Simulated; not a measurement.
# V_F (−1) in a 96-atom cell of LiF (Fm-3m)

Aim: the structure, spin and electronic states of V_F in LiF (Fm-3m) with charge −1. The model is a cell of 96 host atoms with 1 F taken out.

Calculated with an electronic-structure code; plane-wave PAW DFT, PBEsol; relaxation and single points of a defect supercell at fixed charge in a uniform background.

## Step 1: Set-up

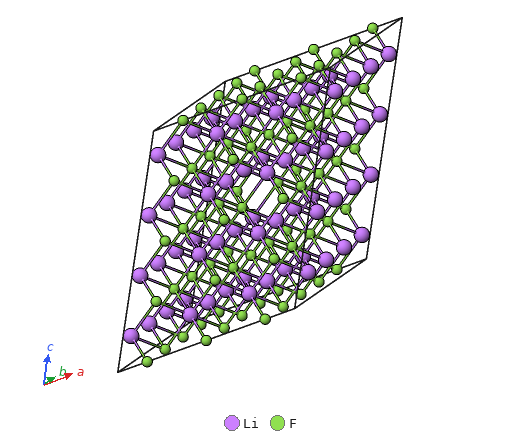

The starting structure, seen slightly off an axis (lithium purple, fluorine green). Some periodic images of atoms are drawn too.

The cell holds 95 atoms: 48 Li and 47 F. Cell: a = 8.499 Å, b = 11.332 Å, c = 11.332 Å, α = 60.0°, β = 60.0°, γ = 60.0°. It derives from LiF (space group Fm-3m). Nearest the centre at fractional (0.500, 0.625, 0.375): Li90 at 2.00 Å, Li60 at 2.00 Å, Li58 at 2.00 Å, Li52 at 2.00 Å, Li82 at 2.00 Å, Li84 at 2.00 Å, F59 at 2.83 Å, F28 at 2.83 Å. The cell carries charge −1.

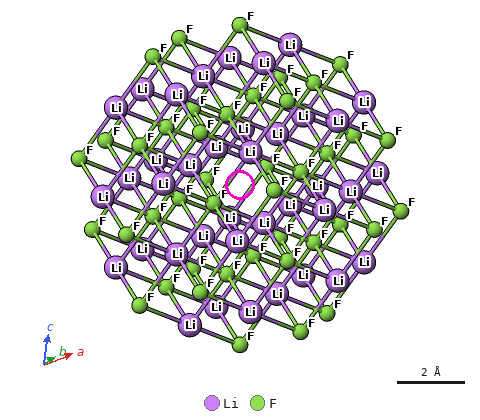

The atoms within 5 Å of the centre. A ring marks the centre wherever it is empty.

Known beforehand: the electronic dielectric constant, 2.09, and the static one, 9.46, from a response run on this crystal (DFPT, PBEsol) at that run's own cell.

The cell's shortest repeat is 8.5 Å.

## Step 2: Geometry, PBEsol

Each atom starts 0.05 Å or so off its site in a random direction: a symmetric start keeps its symmetry, and would miss off-centre moves and Jahn–Teller distortions. Forces are taken at one point at (¼, ¼, ¼). The cell holds 1 electron more than the neutral one, with a uniform background that keeps it neutral on the whole.

File qm1.relax/input.yaml:

```yaml
crystal:
  lattice:
    - [0.0, 6.00988155, 6.00988155]
    - [8.0131754, 0.0, 8.0131754]
    - [8.0131754, 8.0131754, 0.0]
  atoms:
    - { symbol: Li, position: [0.0, 0.0, 0.0] }
    - { symbol: F, position: [0.16666667, 0.125, 0.125] }
    - { symbol: Li, position: [0.0, 0.0, 0.25] }
[... 1 atom line left out ...]
    - { symbol: Li, position: [0.0, 0.0, 0.5] }
[... 5 atom lines left out ...]
    - { symbol: Li, position: [0.0, 0.25, 0.25] }
[... 1 atom line left out ...]
    - { symbol: Li, position: [0.0, 0.25, 0.5] }
    - { symbol: F, position: [0.16666667, 0.375, 0.625] }
[... 2 atom lines left out ...]
    - { symbol: Li, position: [0.0, 0.5, 0.0] }
[... 1 atom line left out ...]
    - { symbol: Li, position: [0.0, 0.5, 0.25] }
    - { symbol: F, position: [0.16666667, 0.625, 0.375] }
[... 1 atom line left out ...]
    - { symbol: F, position: [0.16666667, 0.625, 0.625] }
    - { symbol: Li, position: [0.0, 0.5, 0.75] }
[... 2 atom lines left out ...]
    - { symbol: F, position: [0.16666667, 0.875, 0.125] }
[... 1 atom line left out ...]
    - { symbol: F, position: [0.16666667, 0.875, 0.375] }
    - { symbol: Li, position: [0.0, 0.75, 0.5] }
    - { symbol: F, position: [0.16666667, 0.875, 0.625] }
[... 4 atom lines left out ...]
    - { symbol: Li, position: [0.33333333, 0.0, 0.25] }
[... 1 atom line left out ...]
    - { symbol: Li, position: [0.33333333, 0.0, 0.5] }
[... 6 atom lines left out ...]
    - { symbol: F, position: [0.5, 0.375, 0.375] }
    - { symbol: Li, position: [0.33333333, 0.25, 0.5] }
    - { symbol: F, position: [0.5, 0.375, 0.625] }
    - { symbol: Li, position: [0.33333333, 0.25, 0.75] }
[... 2 atom lines left out ...]
    - { symbol: F, position: [0.5, 0.625, 0.125] }
    - { symbol: Li, position: [0.33333333, 0.5, 0.25] }
    - { symbol: Li, position: [0.33333333, 0.5, 0.5] }
    - { symbol: F, position: [0.5, 0.625, 0.625] }
    - { symbol: Li, position: [0.33333333, 0.5, 0.75] }
[... 1 atom line left out ...]
    - { symbol: Li, position: [0.33333333, 0.75, 0.0] }
    - { symbol: F, position: [0.5, 0.875, 0.125] }
    - { symbol: Li, position: [0.33333333, 0.75, 0.25] }
    - { symbol: F, position: [0.5, 0.875, 0.375] }
    - { symbol: Li, position: [0.33333333, 0.75, 0.5] }
[... 1 atom line left out ...]
    - { symbol: Li, position: [0.33333333, 0.75, 0.75] }
[... 1 atom line left out ...]
    - { symbol: Li, position: [0.66666667, 0.0, 0.0] }
[... 8 atom lines left out ...]
    - { symbol: F, position: [0.83333333, 0.375, 0.125] }
[... 1 atom line left out ...]
    - { symbol: F, position: [0.83333333, 0.375, 0.375] }
    - { symbol: Li, position: [0.66666667, 0.25, 0.5] }
    - { symbol: F, position: [0.83333333, 0.375, 0.625] }
[... 3 atom lines left out ...]
    - { symbol: F, position: [0.83333333, 0.625, 0.125] }
    - { symbol: Li, position: [0.66666667, 0.5, 0.25] }
    - { symbol: F, position: [0.83333333, 0.625, 0.375] }
    - { symbol: Li, position: [0.66666667, 0.5, 0.5] }
[... 1 atom line left out ...]
    - { symbol: Li, position: [0.66666667, 0.5, 0.75] }
[... 1 atom line left out ...]
    - { symbol: Li, position: [0.66666667, 0.75, 0.0] }
    - { symbol: F, position: [0.83333333, 0.875, 0.125] }
    - { symbol: Li, position: [0.66666667, 0.75, 0.25] }
[... 1 atom line left out ...]
    - { symbol: Li, position: [0.66666667, 0.75, 0.5] }
[... 2 atom lines left out ...]
    - { symbol: F, position: [0.83333333, 0.875, 0.875] }
  host:
    repeats: [3, 4, 4]
    atoms:
      - { symbol: Li, position: [0.0, 0.0, 0.0] }
      - { symbol: F, position: [0.5, 0.5, 0.5] }
total_charge: -1
basis:
  ecutwfc: 420
  xc_grid: 2
hamiltonian:
  xc: pbesol
  pseudopotentials: { kind: paw, paw: { folder: soft_1 }, xc_functional: pbe }
kpoints:
  mp_grid: { grid: [1, 1, 1], shift: [0.25, 0.25, 0.25] }
scf:
  occupations: { method: fixed }
  max_iter: 60
output:
  forces: true
  charged_corrections:
    epsilon: 2.09
    static_epsilon: 9.46
    defect_position: [0.5, 0.625, 0.375]
relax:
  f_tol: 0.02
  max_steps: 80
  random_displacement: { amplitude: 0.05, seed: 1965 }
checkpoint:
  write: "../qm1.relax.run"
  compress: false
  write_wavefunctions: true
  write_every: 100000
```

Command:

```sh
$ dft run input.yaml --threads 4 --pin off --max-ram 7536MiB --backend cpu --events-out ev --progress --plain --runs-dir out
```

Numbers of over 12 decimals in the logs are rounded to 6 here.

What it wrote:

```text
[... repeated set-up lines and file paths are left out, and long positions are rounded to six places ...]
Engine: dft, aarch64-unknown-linux-gnu
Pseudopotentials: kind: paw
Pseudopotential: Li, paw, valence charge 3, recommended cutoff 420 eV (normal), soft_1/Li.paw
Pseudopotential: F, paw, valence charge 7, recommended cutoff 420 eV (normal), soft_1/F.paw
Functional definition: PBEsol
  exchange = pbesol_x
  correlation = pbesol_c
Crystal: 95 atoms, lattice volume = 771.801 Å³
Basis set: ecut = 420 eV, 15053 PW (Γ), exchange–correlation on 120×160×160 points (8 copies of the dense FFT grid, shifted against one another)
Bands: 332, of which v1, the nominal top of the filled ones, is band 237 counted from 1 (236 counted from 0)
Symmetry: 1 space group operations
k-points: 1
Non-local potential: Li, projectors of the file, l = 0: 3, l = 1: 2, l = 2: 1
Non-local potential: F, projectors of the file, l = 0: 2, l = 1: 2, l = 2: 1
PAW form: soft (Blöchl's): semilocal exchange-correlation on the pseudo side does not see the compensation charge
PAW frozen core: F, regenerated for the run's functional, and the local potential with it (the file was generated under x = pbe(κ = 0.804, μ = 0.219515), c = pbe(β = 0.066725))
PAW one-centre angular grid: Li, 110 points (default); XC on 64 Gauss nodes
PAW one-centre angular grid: F, 110 points (default); XC on 64 Gauss nodes
Initial density: superposition of atomic densities (chi_scale 0.1, normalization cell, long waves kept (reshape's long-wave potential 0.38 eV rms))
Initial wavefunctions: pseudopotential atomic-orbital guess
Functional: x = pbesol(κ = 0.804, μ = 0.123457), c = pbesol(β = 0.046)
SCF iter   1: F=—  HF=-47501.849900 eV  |F-HF|=—  |Δ(HF+E_count)|=         —  Δρ=6.86e-2  dr2=2.75e1  ethr=3.10e-3  ⟨swp⟩=5.0  Hψ=983  notcnv=0  defer=91
preconditioner: auto → Resta (q_TF=auto, 2.515 Å⁻¹)  ε∞=2.7  [insulator: Δε(μ)=4.240 eV  Ē_g=19.799 eV  n_scr=206 (ndim 8)  ℏωp=26.0 eV  f_vac=0.000  ε∞_Penn≈2.7]
SCF iter   2: F=—  HF=-47500.654547 eV  |F-HF|=—  |Δ(HF+E_count)|=    1.20e0  Δρ=3.46e-2  dr2=6.83e0  ethr=3.10e-3  ⟨swp⟩=3.0  Hψ=483  notcnv=0  defer=91
SCF iter   3: F=—  HF=-47501.104642 eV  |F-HF|=—  |Δ(HF+E_count)|=   4.50e-1  Δρ=1.39e-2  dr2=1.29e0  ethr=1.44e-3  ⟨swp⟩=3.0  Hψ=513  notcnv=0  defer=90
SCF iter   4: F=—  HF=-47501.062806 eV  |F-HF|=—  |Δ(HF+E_count)|=   4.18e-2  Δρ=2.14e-3  dr2=3.39e-2  ethr=2.73e-4  ⟨swp⟩=3.0  Hψ=552  notcnv=0  defer=92
SCF iter   5: F=—  HF=-47501.077605 eV  |F-HF|=—  |Δ(HF+E_count)|=   1.48e-2  Δρ=8.03e-4  dr2=9.70e-3  ethr=7.15e-6  ⟨swp⟩=2.0  Hψ=463  notcnv=0  defer=93
SCF iter   6: F=—  HF=-47501.077625 eV  |F-HF|=—  |Δ(HF+E_count)|=   2.02e-5  Δρ=2.59e-4  dr2=9.55e-4  ethr=2.05e-6  ⟨swp⟩=2.0  Hψ=349  notcnv=0  defer=93
SCF iter   7: F=—  HF=-47501.077486 eV  |F-HF|=—  |Δ(HF+E_count)|=   1.39e-4  Δρ=1.32e-4  dr2=1.83e-4  ethr=2.02e-7  ⟨swp⟩=3.0  Hψ=394  notcnv=0  defer=93
SCF iter   8: F=-47501.077466 eV  HF=-47501.077465 eV  |F-HF|=2.03e-7  |Δ(HF+E_count)|=   2.08e-5  Δρ=1.89e-5  dr2=2.47e-6  ethr=2.11e-9  ⟨swp⟩=2.0  Hψ=1013  notcnv=0
SCF 1 converged in 8 iterations: F = -47501.077466 eV  dr2 = 2.47e-6
  greatest PAW one-centre occupation: 1.000 electrons in one spin orbital (limit 2), on the Li atom at site 12 (counted from 0), in its partial waves of l = 0
relax step   1: F+E_penalty+E_count = -47501.07746557 eV  Δ(F+E_penalty+E_count) = +0.000e0 eV  max|allowed force component| = 8.684e-1 eV/Å  Δτ_max = 0.0000 Å  (8 SCF iters, dr2 threshold 1.00e-5 eV, accepted)
[... the SCF cycles and remarks between the steps are left out from here to the last step ...]
relax step   2: F+E_penalty+E_count = -47501.77014605 eV  Δ(F+E_penalty+E_count) = -6.927e-1 eV  max|allowed force component| = 4.466e-1 eV/Å  Δτ_max = 0.0784 Å  (5 SCF iters, dr2 threshold 4.71e-5 eV, accepted)
relax step   3: F+E_penalty+E_count = -47502.12286952 eV  Δ(F+E_penalty+E_count) = -3.527e-1 eV  max|allowed force component| = 1.632e-1 eV/Å  Δτ_max = 0.0665 Å  (5 SCF iters, dr2 threshold 1.25e-5 eV, accepted)
relax step   4: F+E_penalty+E_count = -47502.18182327 eV  Δ(F+E_penalty+E_count) = -5.895e-2 eV  max|allowed force component| = 1.520e-2 eV/Å  Δτ_max = 0.0428 Å  (6 SCF iters, dr2 threshold 3.55e-6 eV, accepted)
iter 1 solved again at ethr=1.35e-10 eV; its pass at ethr=3.10e-3 eV (dr2=6.38e-7 eV) is discarded
SCF iter   1: F=—  HF=-47502.182493 eV  |F-HF|=—  |Δ(HF+E_count)|=         —  Δρ=1.22e-5  dr2=6.32e-7  ethr=1.35e-10  ⟨swp⟩=1.0  Hψ=809  notcnv=0  defer=91
SCF iter   2: F=—  HF=-47502.181824 eV  |F-HF|=—  |Δ(HF+E_count)|=   6.69e-4  Δρ=3.31e-6  dr2=7.85e-8  ethr=2.11e-11  ⟨swp⟩=2.0  Hψ=919  notcnv=0
SCF iter   3: F=-47502.181824 eV  HF=-47502.181824 eV  |F-HF|=1.52e-8  |Δ(HF+E_count)|=   3.07e-8  Δρ=1.96e-6  dr2=3.14e-8  ethr=1.66e-11  ⟨swp⟩=1.0  Hψ=719  notcnv=0
SCF 5 converged in 3 iterations: F = -47502.181824 eV  dr2 = 3.14e-8
relax step   5: F+E_penalty+E_count = -47502.18182358 eV  Δ(F+E_penalty+E_count) = -3.101e-7 eV  max|allowed force component| = 1.516e-2 eV/Å  Δτ_max = 0.0000 Å  (3 SCF iters, accepted)
NSCF: frozen V_eff on 1 k-points
the band table was solved once a step of the walk had ended and its energy, with any forces and stress, was formed, with the checks that follow a solve (1492 applications of the Hamiltonian). They found nothing against the state; [...]
SCF converged after 3 iterations
Free energy (F): -47502.181824 eV
Harris-Foulkes:  -47502.181824 eV  (|F-HF|=1.52e-8)
Internal energy: -47502.181824 eV  (E = F + TS)
E sigma→0 (E₀):  -47502.181824 eV
Fermi energy:    7.899101 eV
--- Per-component energies (eV) ---
  E_band       = -5598.519061
  E_kinetic    = 10166.500134
  E_local      = -31190.777145  (includes V_loc(G=0)·N_el)
  E_nonlocal   = 3185.733578
  E_hartree    = 10846.436571
  E_xc         = -4051.610875
  E_vxc        = -5234.422837  (∫ρ·V_xc dr)
  E_paw        = -10406.543103  (= ΣΔE_a)
  E_vpaw       = -4218.472326  (= ΣTr[D̂ρ^β])
  E_aug_tail   = 0.046150  (compensation charges beyond the density's cutoff)
  E_ewald      = -26053.961939
  E_core_change = 1.994805  (= ΣΔE_core)
  E_smearing   = -0.000000  (= −TS)
  E_closure    = -0.000000  (closes the sum)
  E_deformation_potential = -15.665606  (in the stress; not in F)
  Σ components = -47502.181824   (vs F -47502.181824, Δ=0.00e0)
--- Forces (eV/Å), atoms counted from 1 ---
  atom   1  Li     0.00179288    -0.00185460    -0.00094399
  atom   2  F     -0.00215630    -0.00177560     0.00335549
  [... 25 atoms left out ...]
  atom  28  F     -0.00155404    -0.00222319    -0.00373815
  [... 17 atoms left out ...]
  atom  46  F     -0.00212101    -0.00113249    -0.00049748
  [... 5 atoms left out ...]
  atom  52  Li    -0.00044930    -0.00439879    -0.01516396
  [... 4 atoms left out ...]
  atom  57  F      0.00140459    -0.00345706     0.00331671
  atom  58  Li     0.00124050    -0.01079345    -0.00694936
  atom  59  F      0.00239207     0.00323675     0.00499797
  atom  60  Li     0.01116682    -0.00072876    -0.00426831
  [... 21 atoms left out ...]
  atom  82  Li    -0.01432705     0.00229983     0.00149006
  [... 1 atom left out ...]
  atom  84  Li     0.00043344     0.00949812     0.00299963
  [... 5 atoms left out ...]
  atom  90  Li     0.00137204     0.00298781     0.00974100
  [... 5 atoms left out ...]
  max |Σ_I F_I| component: 8.77e-5 eV/Å
--- Charged-cell corrections in eV (Makov–Payne, q = -1.000 e, ε = 9.460) ---
  F (periodic)     = -47502.181824  (uncorrected; the corrections below are reported, never added to it)
  E_corr1          = +0.236387  (monopole, q²α_M/2εL)
  F Makov-Payne    = -47501.945437  (F + E_corr1; no measured alignment; for a localised charge, not one spread in a band: unchecked)
  no potential alignment in this run, which stands beside a crystal: run the host's input off dft write-host-input, and read the two finished runs by dft place-levels (neither reads a slab, a wire or a sheet, whose cell leaves a vacuum)
--- Band table (eV) ---
  k-point 0: bands = ["-39.4044", "-39.3819", "-39.3807", "-39.3768", [... 324 left out ...] "18.5965", "18.6261", "18.7041", "18.7172"]
--- Relaxed structure (5 steps of the walk, 5 accepted, 0 SCFs on fresh bases) ---
  F+E_penalty+E_count = -47502.18182358 eV   max|allowed force component| = 1.516e-2 eV/Å
  atoms:
    - { symbol: Li, position: [9.593769496197001e-5, -0.000672, 0.000643] }
    - { symbol: F, position: [0.165411, 0.126513, 0.124279] }
    [... 25 atoms left out ...]
    - { symbol: F, position: [0.156567, 0.882934, 0.374956] }
    [... 17 atoms left out ...]
    - { symbol: F, position: [0.500006, 0.367609, 0.632601] }
    [... 5 atoms left out ...]
    - { symbol: Li, position: [0.339920, 0.505855, 0.494470] }
    [... 4 atoms left out ...]
    - { symbol: F, position: [0.499971, 0.882687, 0.117348] }
    - { symbol: Li, position: [0.340049, 0.744851, 0.255221] }
    - { symbol: F, position: [0.500134, 0.882199, 0.374883] }
    - { symbol: Li, position: [0.339970, 0.745582, 0.494981] }
    [... 21 atoms left out ...]
    - { symbol: Li, position: [0.660052, 0.505095, 0.254708] }
    [... 1 atom left out ...]
    - { symbol: Li, position: [0.660262, 0.505698, 0.494475] }
    [... 5 atoms left out ...]
    - { symbol: Li, position: [0.660350, 0.744648, 0.255332] }
    [... 5 atoms left out ...]
```

It took 60 s on 4 threads of Arm Neoverse V1, shared host; peak memory 1.8 GiB; 3.7 min of CPU time.

Relaxation path:

| step | energy less that of the first step (eV) | largest force component (eV/Å) |
| --- | --- | --- |
| 1 | 0.0000 | 0.8684 |
| 2 | -0.6927 | 0.4466 |
| 3 | -1.0454 | 0.1632 |
| 4 | -1.1044 | 0.0152 |
| 5 | -1.1044 | 0.0152 |

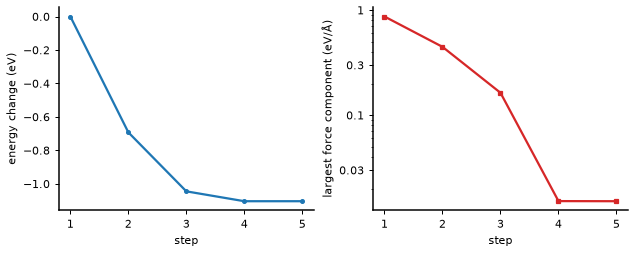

Energy and largest force along the relaxation.

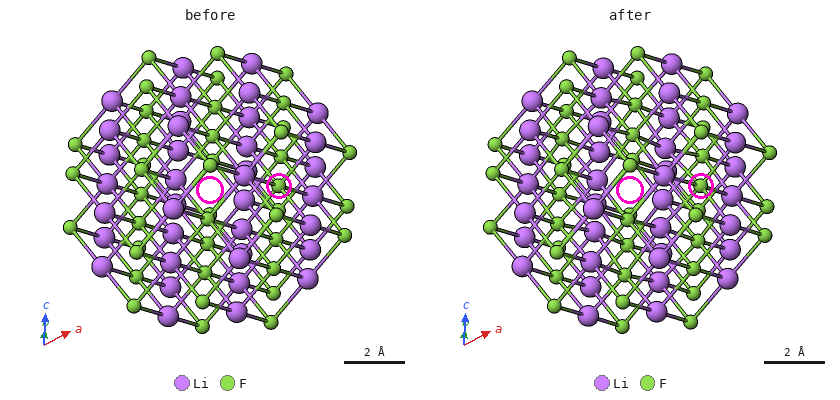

Before and after: the atoms that start within 5 Å of the centre. F75, which moves most, is ringed if it is among them. A ring with no atom in it marks the empty centre.

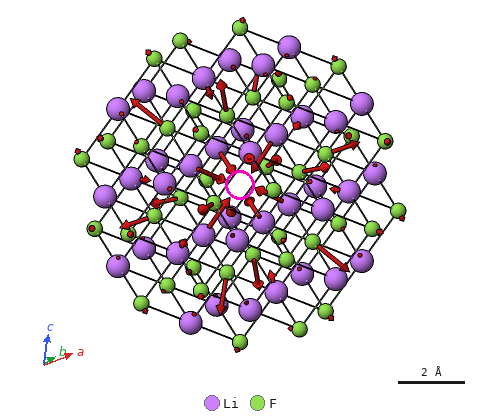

Displacements in the relaxation from the typed sites near the centre, exaggerated; the longest in the cell stands for 0.09 Å. A ring marks the centre wherever it is empty.

The atoms that moved most (Å, from the sites as typed, ahead of the random displacement):

| atom | dx | dy | dz | length |
| --- | --- | --- | --- | --- |
| F75 | -0.063 | 0.061 | -0.001 | 0.088 |
| F81 | -0.063 | -0.001 | 0.060 | 0.087 |
| F28 | 0.062 | -0.060 | 0.001 | 0.087 |
| F22 | 0.063 | 0.001 | -0.060 | 0.087 |
| F46 | 0.001 | 0.062 | -0.061 | 0.086 |
| F57 | -0.001 | -0.061 | 0.060 | 0.085 |
| Li52 | 0.002 | -0.004 | 0.085 | 0.085 |
| Li58 | 0.000 | 0.083 | -0.002 | 0.083 |

The largest force component ends at 0.0152 eV/Å, within the tolerance of 0.02 eV/Å. The energy fell by 1.10 eV, counted from the randomly displaced start.

The atoms nearest to the centre after the run:

| atom | distance (Å) |
| --- | --- |
| Li52 | 1.917 |
| Li84 | 1.921 |
| Li58 | 1.921 |
| Li90 | 1.922 |
| Li82 | 1.925 |
| Li60 | 1.928 |
| F20 | 2.897 |
| F83 | 2.898 |
| F44 | 2.912 |
| F50 | 2.914 |
| F53 | 2.914 |
| F59 | 2.915 |
| F46 | 2.918 |
| F22 | 2.920 |
| F75 | 2.920 |
| F57 | 2.920 |

[end of part 1 of 2]

[Logs are printed without paths, hosts, clocks, repeated set-up lines and the standing remarks that a program may print on its own settings, such as how far it seeks lower states.]

[Hosts, paths, dates, database ids (printed as entryN), source tags and the programs' standing remarks are cut or masked in the printed files.]

[A defect's name tells the site on which it was built; relaxed atoms can leave that site.]

[For some hosts the program warned that the k-mesh of the response run may be too coarse for force constants and the static dielectric constant; such warnings are not shown here.]
